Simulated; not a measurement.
**A series of single points on BN**

System: BN (2 atoms in the cell).
Method: DFT PBEsol, scalar-relativistic, plane waves, PAW, PAW set soft_1, no spin polarisation.

The 5 runs differ only in the geometry, by an even scaling of the cell at fixed fractional positions. The structure derives from a Materials Project entry.

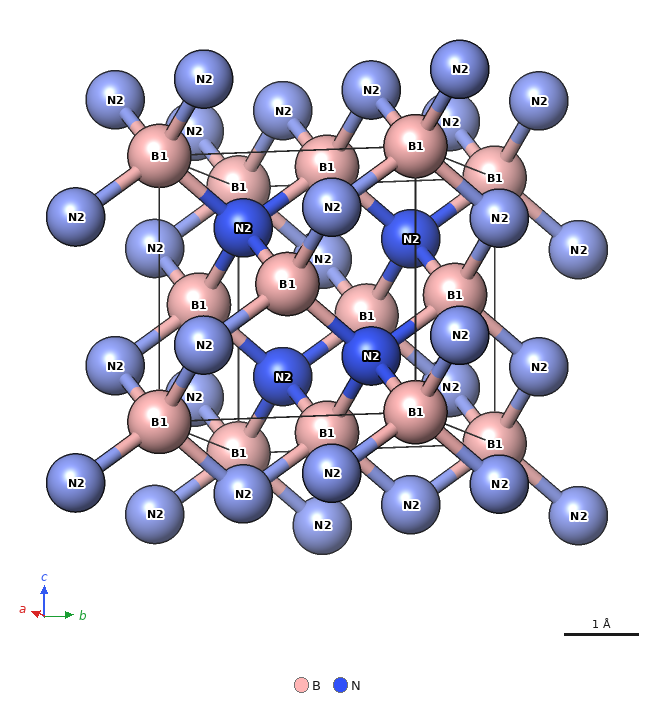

Figure 1. The structure of run 3 (ball-and-stick view of the cell 4 times as large as that of the calculation, set on its symmetry axes, seen at an oblique angle; neighbours outside the cell are drawn fainter; atoms are numbered from 1 in the order of the input).

**Input of run 3**
```yaml
crystal:
  lattice:
    - [0.0, 1.8175640967, 1.8175640967]
    - [1.8175640967, 0.0, 1.8175640967]
    - [1.8175640967, 1.8175640967, 0.0]
  atoms:
    - { symbol: B, position: [0.0, 0.0, 0.0] }
    - { symbol: "N", position: [0.75, 0.75, 0.75] }
basis:
  ecutwfc: 520.0
kpoints:
  mp_grid: { grid: [12, 12, 12] }
hamiltonian:
  xc: pbesol
  pseudopotentials: { kind: paw, paw: { folder: soft_1 } }
scf:
  occupations: { method: gaussian, width: 0.05 }
output:
  forces: true
  stress: true
  eigenvalues: true
```

Command:
```bash
dft run input.yaml --threads 1 --pin off --max-ram 2048MiB --backend cpu --events-out ev --progress --plain --runs-dir out
```

Lattice vectors (Å) and fractional positions of run 3:
```
   0.000000    1.817564    1.817564
   1.817564    0.000000    1.817564
   1.817564    1.817564    0.000000
B   0.000000  0.000000  0.000000
N   0.750000  0.750000  0.750000
```

Run 4 differs from it as follows:
```diff
-    - [0.0, 1.8175640967, 1.8175640967]
-    - [1.8175640967, 0.0, 1.8175640967]
-    - [1.8175640967, 1.8175640967, 0.0]
+    - [0.0, 1.8327059577, 1.8327059577]
+    - [1.8327059577, 0.0, 1.8327059577]
+    - [1.8327059577, 1.8327059577, 0.0]
```

**Results, with one run withheld**

| run | volume per atom (Å³) | free energy per atom, from the lowest run given (meV) | pressure (GPa) | gap on the mesh (eV) |
| --- | --- | --- | --- | --- |
| 1 | 5.429 | 38.07 | 33.58 | 4.37 |
| 2 | 5.569 | 14.21 | 21.33 | 4.35 |
| 3 | 6.004 | 0.00 | −9.12 | 4.27 |
| 4 | 6.156 | ? | ? | ? |
| 5 | 6.308 | 32.80 | −24.89 | 4.21 |

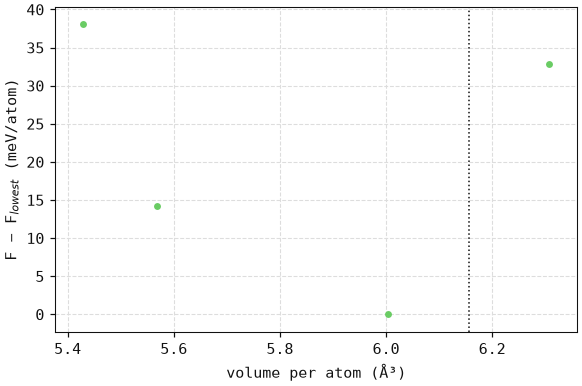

Figure 2. Free energy per atom of the runs given; the dotted line marks run 4.

Fit the runs given and predict run 4.

A quadratic polynomial in V^(−2/3) (the Birch–Murnaghan form), fitted to the 4 runs given, misses them by at most 0.11 meV per atom. With x = V^(−2/3) − 0.30941 Å⁻², it reads F = −3.8112 + 537.05 x + 1.6697e+05 x² (meV per atom). At run 4 it gives 12.74 meV per atom, and the run itself gives 12.63. The slope of the fit gives a pressure −dF/dV of −17.40 GPa there, and the run prints −17.46 GPa. The two needn't agree exactly: the fit is approximate, and the printed stress is taken on a finite basis. The fit has its minimum at 5.856 Å³ per atom, where V d²F/dV² gives 385 GPa: the bulk modulus at this level, since symmetry fixes the shape and the positions. The gap on the mesh goes, without turning, from 4.37 eV in run 1 to 4.21 eV in run 5; run 4 has 4.24 eV. These are gaps of this functional on this mesh, which can miss the band edges; they aren't the measured gap.

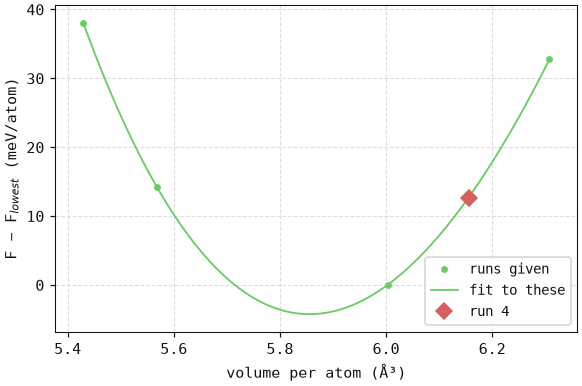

Figure 3. The fit and the withheld run.

**Output, shortened to warnings, some set-up lines, iterations and results (run 4)**
```
Warning: [file] the record states the generating functional pbe (its physics header spells it `PBE`), which answers neither for hamiltonian.xc's functional nor for the pbesol family's — results may be inconsistent (PPs are generated against a specific XC)
Warning: [file] the record states the generating functional pbe (its physics header spells it `PBE`), which answers neither for hamiltonian.xc's functional nor for the pbesol family's — results may be inconsistent (PPs are generated against a specific XC)
Basis set: ecut = 520 eV, 331 PW (Γ), exchange–correlation on 40×40×40 points (8 copies of the dense FFT grid, shifted against one another)
Symmetry: 24 space group operations
k-points: 72 of 1728 (time reversal used)
Initial density: superposition of atomic densities (chi_scale 0.1, normalization cell, long waves kept (reshape's long-wave potential 0.00 eV rms))
[...]
SCF iter   1: F=—  HF=-534.379077 eV  |F-HF|=—  |Δ(HF+E_count)|=         —  Δρ=1.31e-1  dr2=1.72e0  ethr=3.10e-3  ⟨swp⟩=4.3  Hψ=3675  notcnv=0
SCF iter   2: F=—  HF=-533.868990 eV  |F-HF|=—  |Δ(HF+E_count)|=   5.10e-1  Δρ=6.07e-2  dr2=2.45e-1  ethr=3.10e-3  ⟨swp⟩=2.1  Hψ=1705  notcnv=0
SCF iter   3: F=—  HF=-533.815403 eV  |F-HF|=—  |Δ(HF+E_count)|=   5.36e-2  Δρ=2.15e-2  dr2=3.37e-2  ethr=3.07e-3  ⟨swp⟩=3.0  Hψ=1072  notcnv=0
SCF iter   4: F=—  HF=-533.809736 eV  |F-HF|=—  |Δ(HF+E_count)|=   5.67e-3  Δρ=2.50e-3  dr2=2.78e-4  ethr=4.21e-4  ⟨swp⟩=3.0  Hψ=1144  notcnv=0
SCF iter   5: F=—  HF=-533.809777 eV  |F-HF|=—  |Δ(HF+E_count)|=   4.08e-5  Δρ=2.38e-4  dr2=3.58e-6  ethr=3.48e-6  ⟨swp⟩=1.9  Hψ=741  notcnv=0
SCF iter   6: F=—  HF=-533.809778 eV  |F-HF|=—  |Δ(HF+E_count)|=   7.04e-7  Δρ=1.75e-5  dr2=8.32e-9  ethr=1.25e-9  ⟨swp⟩=3.7  Hψ=2962  notcnv=0
SCF iter   7: F=-533.809778 eV  HF=-533.809778 eV  |F-HF|=1.06e-10  |Δ(HF+E_count)|=   3.77e-9  Δρ=1.42e-6  dr2=2.03e-10  ethr=1.04e-10  ⟨swp⟩=1.0  Hψ=1729  notcnv=0
SCF 1 converged in 7 iterations: F = -533.809778 eV  dr2 = 2.03e-10
SCF converged after 7 iterations
Free energy (F): -533.809778 eV
Harris-Foulkes:  -533.809778 eV  (|F-HF|=1.06e-10)
Internal energy: -533.809778 eV  (E = F + TS)
E sigma→0 (E₀):  -533.809778 eV
Fermi energy:    12.588426 eV
--- Per-component energies (eV) ---
  E_band       = 22.228243
  E_kinetic    = 180.502925
  E_local      = -162.235866  (includes V_loc(G=0)·N_el)
  E_nonlocal   = 42.241864
  E_hartree    = 49.426247
  E_xc         = -91.816616
  E_vxc        = -113.940790  (∫ρ·V_xc dr)
  E_paw        = -198.515472  (= ΣΔE_a)
  E_vpaw       = -23.192166  (= ΣTr[D̂ρ^β])
  E_aug_tail   = -0.000032  (compensation charges beyond the density's cutoff)
  E_ewald      = -353.455638
  E_core_change = 0.042810  (= ΣΔE_core)
  E_smearing   = -0.000000  (= −TS)
  E_closure    = 0.000000  (closes the sum)
  Σ components = -533.809778   (vs F -533.809778, Δ=0.00e0)
--- Forces (eV/Å), atoms counted from 1 ---
  atom   1  B     -0.00000000    -0.00000000     0.00000000
  atom   2  N      0.00000000     0.00000000     0.00000000
  max |Σ_I F_I| component: 4.72e-16 eV/Å
--- Stress (GPa, compression-positive) ---
      -17.464223       0.000000      -0.000000
        0.000000     -17.464223       0.000000
       -0.000000       0.000000     -17.464223
  P = ⅓ Tr σ = -17.4642 GPa (-174.642 kbar)
```

The program warns: the PAW datasets were made with another functional.

Cost: 5 timed runs behind this (PBEsol single point; inputs of 2 atoms) needed 2.2 to 2.3 s of wall time each (median 2.3 s), on one thread of Arm Neoverse N1. The hosts were shared, so the times are rough. The program was a development build.
